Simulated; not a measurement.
# How the atoms of GeS vibrate

GeS in the orthorhombic space group Pnma. The arrows show how the atoms move in three of the vibrations at the zone centre; half a period later all arrows turn round. Modes computed with PBE+D3(BJ) by linear response (a plane-wave cutoff of 420 eV and 6 × 12 × 12 k-points), at the computed lattice constants.

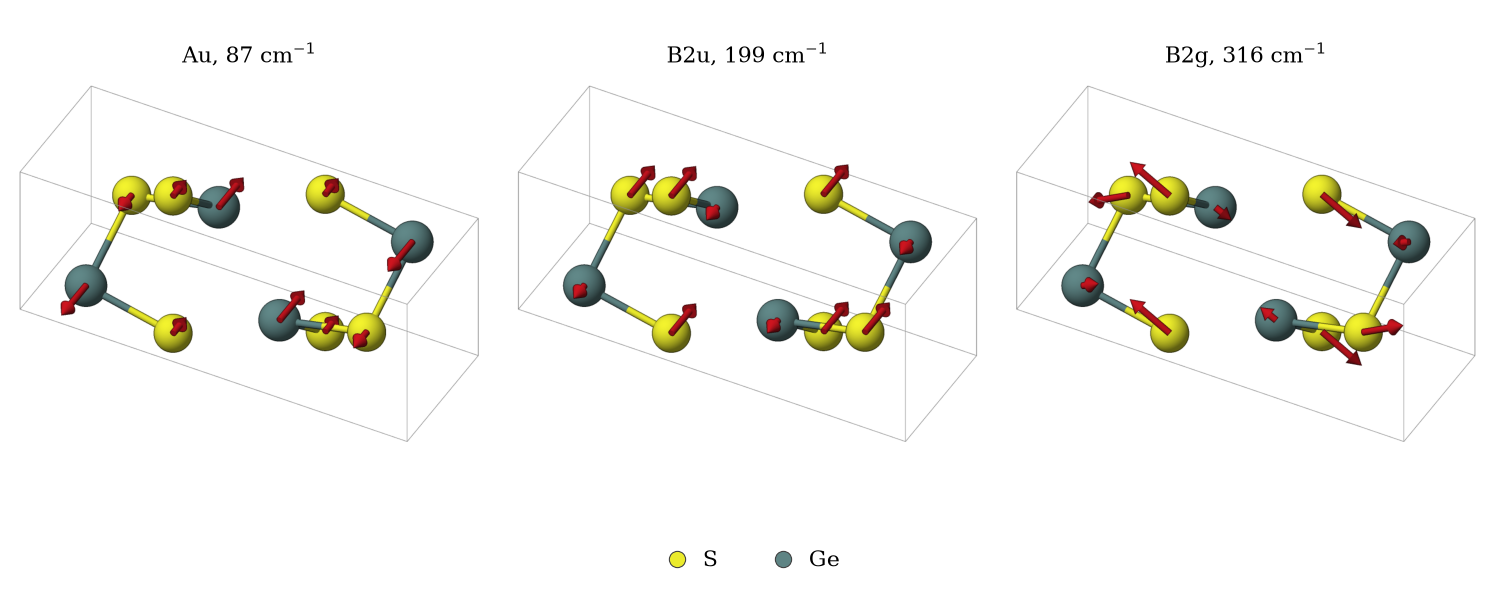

- The Au mode at 87 cm⁻¹: Ge has 89 % of the kinetic energy. It absorbs no infrared light.
- The B2u mode at 199 cm⁻¹: S has 69 % of the kinetic energy. It absorbs infrared light.
- The B2g mode at 316 cm⁻¹: S has 74 % of the kinetic energy. It absorbs no infrared light.
- For polar vibrations these are the transverse frequencies; the longitudinal partner, which the crystal's own electric field lifts, lies higher.

The run (DFPT phonons, PBE+D3(BJ), GeS, 8 atoms, k-mesh 6×12×12, cutoff 420 eV) took 13 min on 8 threads of Arm Neoverse V2, shared host.
